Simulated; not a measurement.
**Zr2Zn: densities and their changes**

Space group I4/mmm. The cell comes from a database of computed structures, not from a measurement.

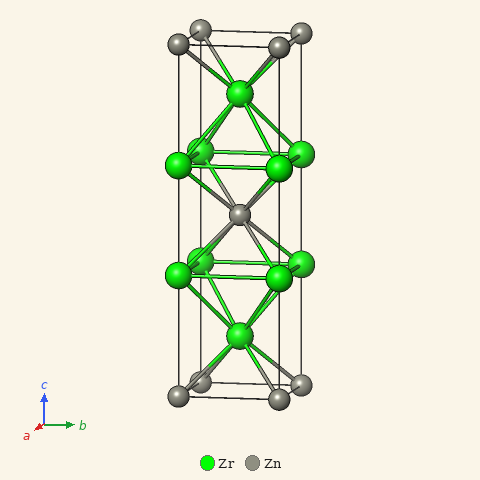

The conventional cell.

Input

```
crystal:
  lattice:
    - [-1.64365046, 1.64365046, 5.669754]
    - [1.64365046, -1.64365046, 5.669754]
    - [1.64365046, 1.64365046, -5.669754]
  atoms:
    - { symbol: Zr, position: [0.65613787, 0.65613787, 0.0] }
    - { symbol: Zr, position: [0.34386213, 0.34386213, 0.0] }
    - { symbol: Zn, position: [0.0, 0.0, 0.0] }
basis:
  ecutwfc: 500
  fft_grid_basis: typed
kpoints:
  mp_grid: { grid: [14, 14, 14] }
hamiltonian:
  xc: r2scan
scf:
  occupations: { method: gaussian, width: 0.05 }
output:
  forces: true
  stress: true
  eigenvalues: true
  bader: true
  write_density: true
  volumetric_format: npy
  elf: true
```

Command:

```sh
dft run input.yaml --threads 1 --pin off --max-ram 2560MiB --backend cpu --events-out ev --progress --plain --runs-dir out
```

The picture shows the conventional cell (a = 3.29 Å, b = 3.29 Å, c = 11.34 Å, α = 90.00°, β = 90.00°, γ = 90.00°).

Computed with an electronic-structure code, DFT r2SCAN, scalar-relativistic, plane waves, PAW.

Core electrons are frozen (PAW), so the maps are meaningful between the atoms, not at the nuclei.

## 1. Bonding charge

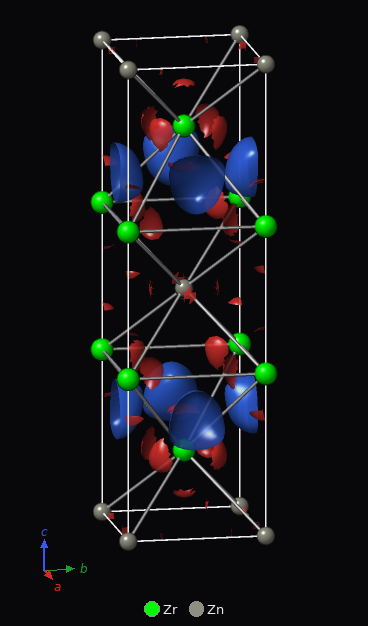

Bonding charge density, ρ(crystal) − Σ ρ(neutral atoms): blue surfaces at +0.04 and red ones at −0.04 e/Å³, in the conventional cell seen slightly off an axis (the regions close to the nuclei are left out). Cores are masked to 1.0 Å (Zr) and 0.8 Å (Zn).

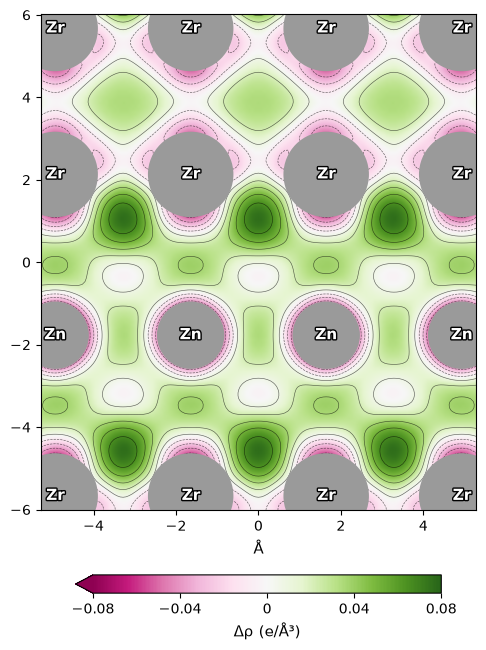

Also shown: a map on the (010) plane of the conventional cell, with grey discs over the atomic cores.

> Read the map: where is density gained and where lost?

Zn–Zr (2.92 Å): Δρ is about zero at the midpoint (this contact isn't in the plane drawn).
Zr–Zr (3.15 Å): Δρ is +0.005 e/Å³ at the midpoint (this contact isn't in the plane drawn).
Over the whole cell, outside the masked cores, the largest gain, 0.08 e/Å³, lies 1.9 Å from a zirconium nucleus, and the largest loss lies at the edge of the masked core of Zr.
In all about 0.22 e an atom is rearranged against the free atoms.

## 2. States by energy

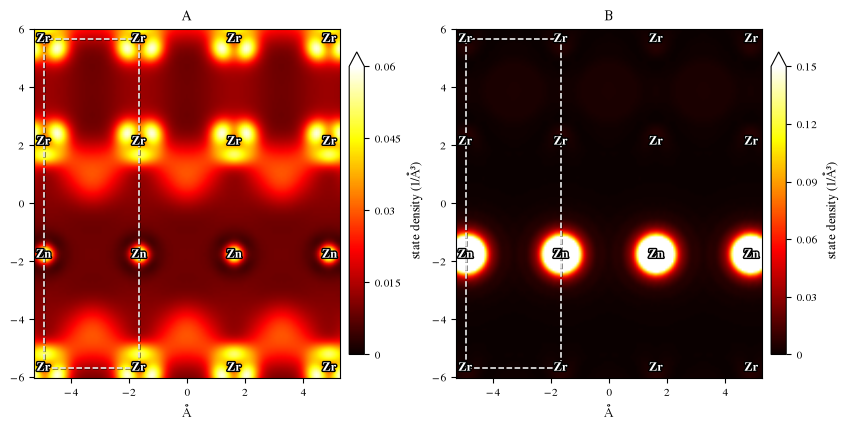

Zr2Zn: densities of the states in two energy windows, on the (100) plane of the conventional cell.

> Match the panels to the energy ranges (zero at the Fermi level): −7.8 to −5.2 eV and −1.2 to 0.0 eV.

Panel A: −1.2 to 0.0 eV, the filled states just under the Fermi level, mainly Zr 4d (90 %).
Panel B: −7.8 to −5.2 eV, the lower third of the occupied valence band, mainly Zn 3d (90 %).
The characters are Löwdin shares on a minimal set of atomic orbitals.

## 3. Moving an atom

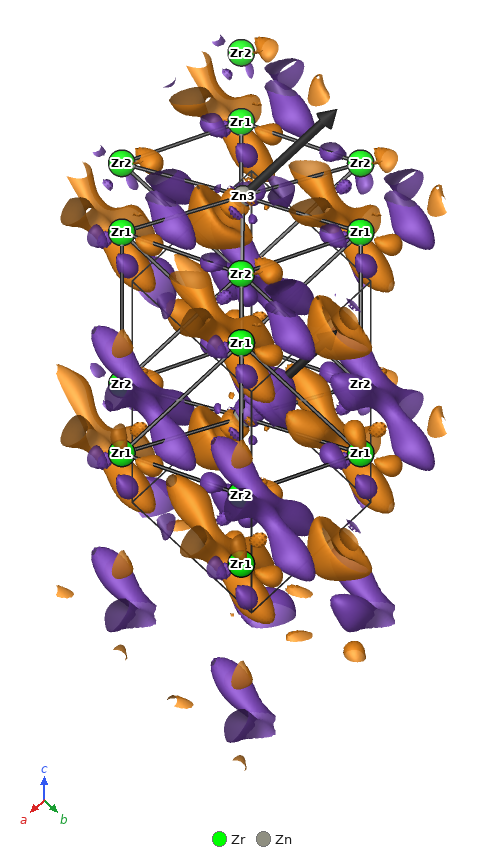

*Zn3 was moved by 0.05 Å along [0 1 1] in the axes of the cell drawn (arrow, not to scale). Change of the density less the rigid motion of the neutral atom's own density: orange surfaces at +0.002 and purple ones at −0.002 e/Å³, in the cell of the calculation (origin moved) seen along [111].*

> Describe the electronic response.

About 0.02 e is rearranged in the cell. Outside the cores the largest gain, 0.006 e/Å³, lies 0.9 Å from a zinc nucleus, and the largest loss lies at the edge of the masked core of Zn.

> What restoring force does the calculation give for this move?

The force on it changes by 0.22 eV/Å along the move, against it: a stiffness of about 4.5 eV/Å² for this sublattice shift.

## 4. Taking out a sublattice

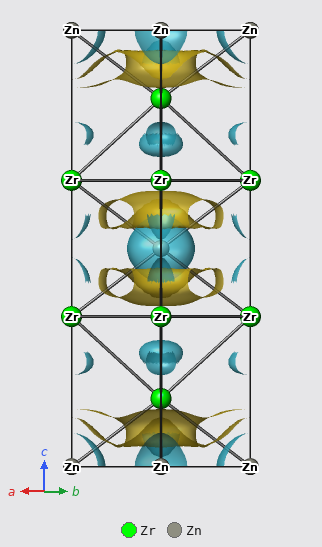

Density of the crystal less the densities of its Zn sublattice and of the rest (Zr), each computed alone with the atoms in place (the rest without spin, the Zn sublattice without): yellow surfaces at +0.02 and cyan ones at −0.02 e/Å³, in the conventional cell seen along [110] (the regions close to the nuclei are left out). Cores are masked to 1.0 Å (Zr) and 0.8 Å (Zn).

> What does the difference density show?

Over the whole cell, outside the masked cores, the largest gain, 0.03 e/Å³, lies 1.4 Å from a zinc nucleus and 1.6 Å from a zirconium one, and the largest loss lies at the edge of the masked core of Zr. About 0.5 e is rearranged for each Zn atom.

> How much energy binds the Zn sublattice to the rest, with both frozen?

E(crystal) − E(Zn sublattice) − E(rest) is −2.8 eV for each Zn atom (negative: bound). The references are the frozen sublattices, not the elements, so this isn't a formation energy. A moment in a sublattice run without spin would make it less negative.

Timing: 5 timed runs behind this needed 15 to 92 s of wall time each (median 32 s), on one thread of Intel Xeon Platinum 8488C (Sapphire Rapids). The hosts were shared with other jobs. The program was a development build.
